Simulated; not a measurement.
**EuAl₄RhSi₂: single-point calculation (part 1 of 2)**

System: EuAl₄RhSi₂ (8 atoms in the cell).
Method: DFT PBE, scalar-relativistic, plane waves, PAW, spin-polarised.

The structure derives from an entry of the Crystallography Open Database. Figures and captions count atoms from 1; the log counts them from 0 in places.

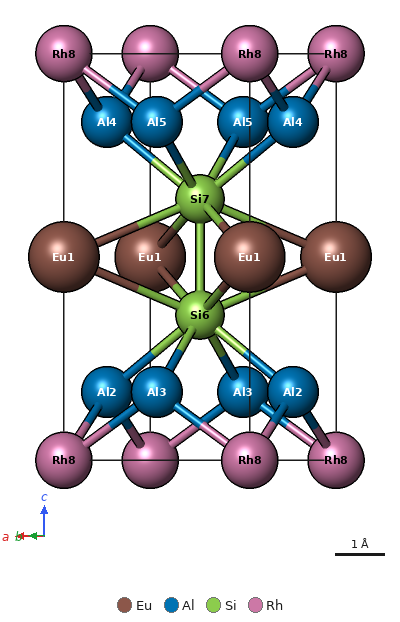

Figure 1. The structure as given in the input (ball-and-stick view of the cell of the calculation, seen at an oblique angle; atoms are numbered from 1 in the order of the input). An atom can appear more than once, as a periodic image.

### Input file
```yaml
crystal:
  lattice:
    - [4.18987413, 0.0, 0.0]
    - [0.0, 4.18987413, 0.0]
    - [0.0, 0.0, 8.31653894]
  atoms:
    - { symbol: Eu, position: [0.0, 0.0, 0.5], spin: 7.0 }
    - { symbol: Al, position: [0.0, 0.5, 0.168] }
    - { symbol: Al, position: [0.5, 0.0, 0.168] }
    - { symbol: Al, position: [0.0, 0.5, 0.832] }
    - { symbol: Al, position: [0.5, 0.0, 0.832] }
    - { symbol: Si, position: [0.5, 0.5, 0.3574] }
    - { symbol: Si, position: [0.5, 0.5, 0.6426] }
    - { symbol: Rh, position: [0.0, 0.0, 0.0] }
basis:
  ecutwfc: 420
kpoints:
  mp_grid: { grid: [4, 4, 2] }
hamiltonian:
  xc: pbe
scf:
  occupations: { method: gaussian, width: 0.1 }
  lower_state_search: "off"
output:
  forces: true
  stress: true
  eigenvalues: true
  populations: true
  hubbard: { sites: [{ species: Eu, l: f }] }
magnetization:
  spin_polarized: true
```

Run as:
```bash
dft run input.yaml --threads 8 --pin off --max-ram 14336MiB --backend cpu --events-out ev --progress --plain --runs-dir out
```

### Output
```
Eu: projections on atomic orbitals take those of the free atom [Kr 4d10] 4f7 5s2 5p6 5d0 6s2, of charge +0.00 (hamiltonian.pseudopotentials.projection_atoms); the dataset's partial waves leave at most 1.0e-3 of an orbital's norm unspanned inside its sphere
Engine: dft, x86_64-unknown-linux-gnu
Pseudopotentials: kind: paw
Pseudopotential: Eu, paw, valence charge 17, recommended cutoff 420 eV (normal), Eu.paw
Pseudopotential: Al, paw, valence charge 3, recommended cutoff 420 eV (normal), Al.paw
Pseudopotential: Si, paw, valence charge 4, recommended cutoff 420 eV (normal), Si.paw
Pseudopotential: Rh, paw, valence charge 17, recommended cutoff 420 eV (normal), Rh.paw
Functional definition: PBE
  parameter kappa = 0.804
  parameter beta = 0.06672455060314922
  exchange = pbe_x(kappa = kappa, mu = beta*pi^2/3)
  correlation = pbe_c(beta = beta)
Crystal: 8 atoms, lattice volume = 145.997 Å³
Basis set: ecut = 420 eV, 2791 PW (Γ), exchange–correlation on 60×60×120 points (8 copies of the dense FFT grid, shifted against one another)
Bands: 39, of which v1, the nominal top of the filled ones, is band 27 counted from 1 (26 counted from 0)
Symmetry: 16 space group operations
Space group: P4/mmm (ITA 123), of the structure as read, at distance tolerance 5.3e-5 Å
Magnetic group: BNS 123.339 (UNI 999), of the structure as read, at distance tolerance 5.3e-5 Å
k-points: 12 of 32
Non-local potential: Eu, projectors of the file, l = 0: 3, l = 1: 2, l = 2: 2, l = 3: 3
Non-local potential: Al, projectors of the file, l = 0: 2, l = 1: 2, l = 2: 1
Non-local potential: Si, projectors of the file, l = 0: 2, l = 1: 2, l = 2: 2
Non-local potential: Rh, projectors of the file, l = 0: 3, l = 1: 2, l = 2: 2, l = 3: 1
PAW form: soft (Blöchl's): semilocal exchange-correlation on the pseudo side does not see the compensation charge
PAW one-centre angular grid: Eu, 590 points (default); XC on 64 Gauss nodes
PAW one-centre angular grid: Al, 110 points (default); XC on 64 Gauss nodes
PAW one-centre angular grid: Si, 110 points (default); XC on 64 Gauss nodes
PAW one-centre angular grid: Rh, 590 points (default); XC on 64 Gauss nodes
Initial density: superposition of atomic densities (chi_scale 0.1, normalization cell, long waves kept (reshape's long-wave potential 0.42 eV rms))
Starting moments: Σ|m| = 7 μB on 1 of 8 sites
Initial wavefunctions: pseudopotential atomic-orbital guess
Functional: x = pbe(κ = 0.804, μ = 0.2195149727645171), c = pbe(β = 0.06672455060314922)
SCF iter   1: F=—  HF=-18602.144793 eV  |F-HF|=—  |Δ(HF+E_count)|=         —  Δρ=2.34e-1 (↑1.97e-1 ↓2.34e-1)  dr2=4.85e2  dr2_m=3.93e0  M=3.112 μB ∫|m|=3.378 μB  β_m=0.30  ethr=3.10e-3  ⟨swp⟩=7.1  Hψ=4170  notcnv=0
preconditioner: auto → Kerker (q_TF=auto, 2.312 Å⁻¹)  [metal: Δε(μ)=0.005 eV  Ē_g=6.484 eV  σ=0.100 eV  W_gap=0.03  n_scr=38 (ndim 8)  ℏωp=19.7 eV  f_vac=0.000  D(μ)=26.12/eV (n_scr^D=474)]
spin=Collinear: Kerker preconditioning applied to the charge; magnetization (m = ρ↑ − ρ↓) channel mixes plain (no charge-response kernel on spin).
SCF iter   2: F=—  HF=-18673.346080 eV  |F-HF|=—  |Δ(HF+E_count)|=    7.12e1  Δρ=4.09e-1 (↑4.09e-1 ↓1.88e-1)  dr2=5.96e2  dr2_m=1.86e1  M=0.763 μB ∫|m|=0.784 μB  β_m=0.30  ethr=3.10e-3  ⟨swp⟩=6.8  Hψ=3258  notcnv=0  defer=78
SCF iter   3: F=—  HF=-18597.527262 eV  |F-HF|=—  |Δ(HF+E_count)|=    7.58e1  Δρ=1.76e-1 (↑1.56e-1 ↓1.76e-1)  dr2=1.76e2  dr2_m=8.37e-1  M=3.224 μB ∫|m|=3.261 μB  β_m=0.30  ethr=3.10e-3  ⟨swp⟩=4.7  Hψ=2882  notcnv=0  defer=66
SCF iter   4: F=—  HF=-18681.402533 eV  |F-HF|=—  |Δ(HF+E_count)|=    8.39e1  Δρ=4.44e-1 (↑2.83e-1 ↓4.44e-1)  dr2=9.50e2  dr2_m=9.44e0  M=0.387 μB ∫|m|=0.478 μB  β_m=0.30  ethr=3.10e-3  ⟨swp⟩=5.2  Hψ=2878  notcnv=0  defer=93
SCF iter   5: F=—  HF=-18592.464620 eV  |F-HF|=—  |Δ(HF+E_count)|=    8.89e1  Δρ=1.93e-1 (↑1.76e-1 ↓1.93e-1)  dr2=2.99e0  dr2_m=4.52e1  M=6.398 μB ∫|m|=6.504 μB  β_m=1.00  ethr=3.10e-3  ⟨swp⟩=5.8  Hψ=2856  notcnv=0  defer=80
SCF iter   6: F=—  HF=-18608.722564 eV  |F-HF|=—  |Δ(HF+E_count)|=    1.63e1  Δρ=5.29e-1 (↑1.12e-1 ↓5.29e-1)  dr2=7.47e2  dr2_m=6.09e1  M=0.424 μB ∫|m|=0.761 μB  β_m=0.30  ethr=3.10e-3  ⟨swp⟩=4.1  Hψ=2807  notcnv=0  defer=102
SCF iter   7: F=—  HF=-18592.356092 eV  |F-HF|=—  |Δ(HF+E_count)|=    1.64e1  Δρ=1.25e-1 (↑7.43e-2 ↓1.25e-1)  dr2=6.41e1  dr2_m=1.01e0  M=4.438 μB ∫|m|=4.551 μB  β_m=1.00  ethr=3.10e-3  ⟨swp⟩=4.5  Hψ=2462  notcnv=0  defer=89
SCF iter   8: F=—  HF=-18619.896011 eV  |F-HF|=—  |Δ(HF+E_count)|=    2.75e1  Δρ=4.17e-1 (↑4.17e-1 ↓1.20e-1)  dr2=5.03e2  dr2_m=3.01e1  M=0.533 μB ∫|m|=0.565 μB  β_m=0.30  ethr=3.10e-3  ⟨swp⟩=6.3  Hψ=2508  notcnv=0  defer=83
SCF iter   9: F=—  HF=-18593.547342 eV  |F-HF|=—  |Δ(HF+E_count)|=    2.63e1  Δρ=1.87e-1 (↑1.87e-1 ↓8.03e-2)  dr2=1.23e2  dr2_m=4.43e0  M=4.256 μB ∫|m|=4.448 μB  β_m=1.00  ethr=3.10e-3  ⟨swp⟩=4.2  Hψ=2653  notcnv=0  defer=112
SCF iter  10: F=—  HF=-18592.917614 eV  |F-HF|=—  |Δ(HF+E_count)|=   6.30e-1  Δρ=1.33e-1 (↑1.33e-1 ↓1.29e-1)  dr2=2.02e-1  dr2_m=2.29e1  M=6.656 μB ∫|m|=6.718 μB  β_m=1.00  ethr=3.10e-3  ⟨swp⟩=4.3  Hψ=2186  notcnv=0  defer=72
SCF iter  11: F=—  HF=-18587.061337 eV  |F-HF|=—  |Δ(HF+E_count)|=    5.86e0  Δρ=1.53e-2 (↑9.97e-3 ↓1.53e-2)  dr2=4.88e-1  dr2_m=1.03e-1  M=6.798 μB ∫|m|=6.891 μB  β_m=1.00  ethr=3.74e-4  ⟨swp⟩=3.3  Hψ=2522  notcnv=0  defer=91
SCF iter  12: F=—  HF=-18590.423031 eV  |F-HF|=—  |Δ(HF+E_count)|=    3.36e0  Δρ=6.73e-3 (↑4.78e-3 ↓6.73e-3)  dr2=3.38e-1  dr2_m=7.36e-3  M=6.907 μB ∫|m|=7.010 μB  β_m=0.30  ethr=3.74e-4  ⟨swp⟩=2.8  Hψ=1924  notcnv=0  defer=90
Mixer restart at iter 12: flushing history
spin-set hold released at iteration 12 (site moments contracting): the magnetisation degrees of freedom join the quasi-Newton model from the next iteration; the mixer history was flushed
SCF iter  13: F=—  HF=-18593.310539 eV  |F-HF|=—  |Δ(HF+E_count)|=    2.89e0  Δρ=2.18e-2 (↑2.18e-2 ↓3.80e-3)  dr2=7.15e-1  dr2_m=1.65e-1  M=7.004 μB ∫|m|=7.165 μB  β_m=0.65  ethr=3.74e-4  ⟨swp⟩=2.7  Hψ=1806  notcnv=0  defer=94
SCF iter  14: F=—  HF=-18596.201649 eV  |F-HF|=—  |Δ(HF+E_count)|=    2.89e0  Δρ=1.30e-1 (↑1.30e-1 ↓6.74e-3)  dr2=2.74e1  dr2_m=5.89e0  M=5.387 μB ∫|m|=5.630 μB  β_m=0.37  ethr=3.74e-4  ⟨swp⟩=4.2  Hψ=2415  notcnv=0  defer=112  recentre
SCF iter  15: F=—  HF=-18595.633835 eV  |F-HF|=—  |Δ(HF+E_count)|=   5.68e-1  Δρ=1.78e-2 (↑1.78e-2 ↓2.85e-3)  dr2=6.04e-1  dr2_m=8.64e-2  M=6.997 μB ∫|m|=7.152 μB  β_m=0.44  ethr=3.74e-4  ⟨swp⟩=4.2  Hψ=2415  notcnv=0  defer=93
SCF iter  16: F=—  HF=-18595.760689 eV  |F-HF|=—  |Δ(HF+E_count)|=   1.27e-1  Δρ=1.16e-2 (↑1.16e-2 ↓1.83e-3)  dr2=2.96e-1  dr2_m=3.56e-2  M=6.977 μB ∫|m|=7.124 μB  β_m=0.53  ethr=3.74e-4  ⟨swp⟩=2.8  Hψ=1934  notcnv=0  defer=94
SCF iter  17: F=—  HF=-18595.741118 eV  |F-HF|=—  |Δ(HF+E_count)|=   1.96e-2  Δρ=7.15e-3 (↑7.15e-3 ↓9.66e-4)  dr2=1.14e-1  dr2_m=1.40e-2  M=6.963 μB ∫|m|=7.100 μB  β_m=0.46  ethr=3.74e-4  ⟨swp⟩=1.9  Hψ=1003  notcnv=0  defer=98
SCF iter  18: F=—  HF=-18595.730496 eV  |F-HF|=—  |Δ(HF+E_count)|=   1.06e-2  Δρ=6.94e-4 (↑6.94e-4 ↓2.77e-4)  dr2=2.85e-3  dr2_m=1.43e-4  M=6.940 μB ∫|m|=7.065 μB  β_m=0.54  ethr=2.12e-4  ⟨swp⟩=2.2  Hψ=991  notcnv=0  defer=103
SCF iter  19: F=—  HF=-18595.730428 eV  |F-HF|=—  |Δ(HF+E_count)|=   6.73e-5  Δρ=1.94e-4 (↑1.94e-4 ↓1.54e-4)  dr2=3.98e-4  dr2_m=1.57e-5  M=6.940 μB ∫|m|=7.064 μB  β_m=0.77  ethr=5.28e-6  ⟨swp⟩=2.0  Hψ=1089  notcnv=0  defer=105
SCF iter  20: F=—  HF=-18595.730502 eV  |F-HF|=—  |Δ(HF+E_count)|=   7.37e-5  Δρ=2.30e-4 (↑2.30e-4 ↓5.03e-5)  dr2=7.14e-5  dr2_m=2.10e-5  M=6.940 μB ∫|m|=7.065 μB  β_m=0.69  ethr=7.37e-7  ⟨swp⟩=2.0  Hψ=1356  notcnv=0  defer=105
SCF iter  21: F=—  HF=-18595.730500 eV  |F-HF|=—  |Δ(HF+E_count)|=   1.80e-6  Δρ=1.35e-4 (↑1.35e-4 ↓2.64e-5)  dr2=3.53e-5  dr2_m=6.15e-6  M=6.942 μB ∫|m|=7.067 μB  β_m=0.84  ethr=1.32e-7  ⟨swp⟩=1.6  Hψ=1003  notcnv=0  defer=104
SCF iter  22: F=—  HF=-18595.730494 eV  |F-HF|=—  |Δ(HF+E_count)|=   6.29e-6  Δρ=1.41e-5 (↑1.41e-5 ↓8.45e-6)  dr2=9.24e-7  dr2_m=6.79e-8  M=6.943 μB ∫|m|=7.069 μB  β_m=0.92  ethr=6.55e-8  ⟨swp⟩=1.5  Hψ=907  notcnv=0  defer=104
SCF iter  23: F=—  HF=-18595.730494 eV  |F-HF|=—  |Δ(HF+E_count)|=   3.87e-8  Δρ=8.85e-6 (↑8.85e-6 ↓2.87e-6)  dr2=2.14e-7  dr2_m=2.34e-8  M=6.943 μB ∫|m|=7.069 μB  β_m=0.96  ethr=1.71e-9  ⟨swp⟩=2.0  Hψ=1372  notcnv=0  defer=104
SCF iter  24: F=-18595.730494 eV  HF=-18595.730494 eV  |F-HF|=5.72e-8  |Δ(HF+E_count)|=   1.36e-8  Δρ=4.82e-6 (↑4.82e-6 ↓7.42e-7)  dr2=4.76e-8  dr2_m=7.33e-9  M=6.943 μB ∫|m|=7.069 μB  ethr=1.85e-10  ⟨swp⟩=12.5  Hψ=4811  notcnv=0
SCF 1 converged in 24 iterations: F = -18595.730494 eV  dr2 = 4.76e-8
  greatest PAW one-centre occupation: 1.000 electrons in one spin orbital (limit 2), on the Rh atom at site 7 (counted from 0), in its partial waves of l = 0
```

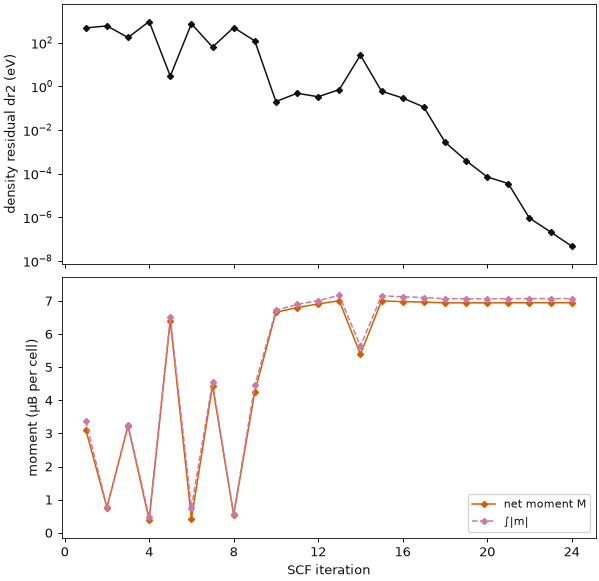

Figure 2. Convergence of the self-consistent field: density residual dr2 and magnetic moment against the SCF iteration. The residual falls unevenly and jumps up by a factor of two or more 6 times on the way down. The net moment goes from 3.1 to 6.9 μB per cell, with excursions between 0.4 and 7.0 on the way.

Run time: the PBE single point behind this (8 atoms in its input) needed 4 s of wall time on 8 threads of AMD EPYC 7R43 (Zen 3), with a peak memory of 0.73 GiB. The host was shared, and the program was a development build.
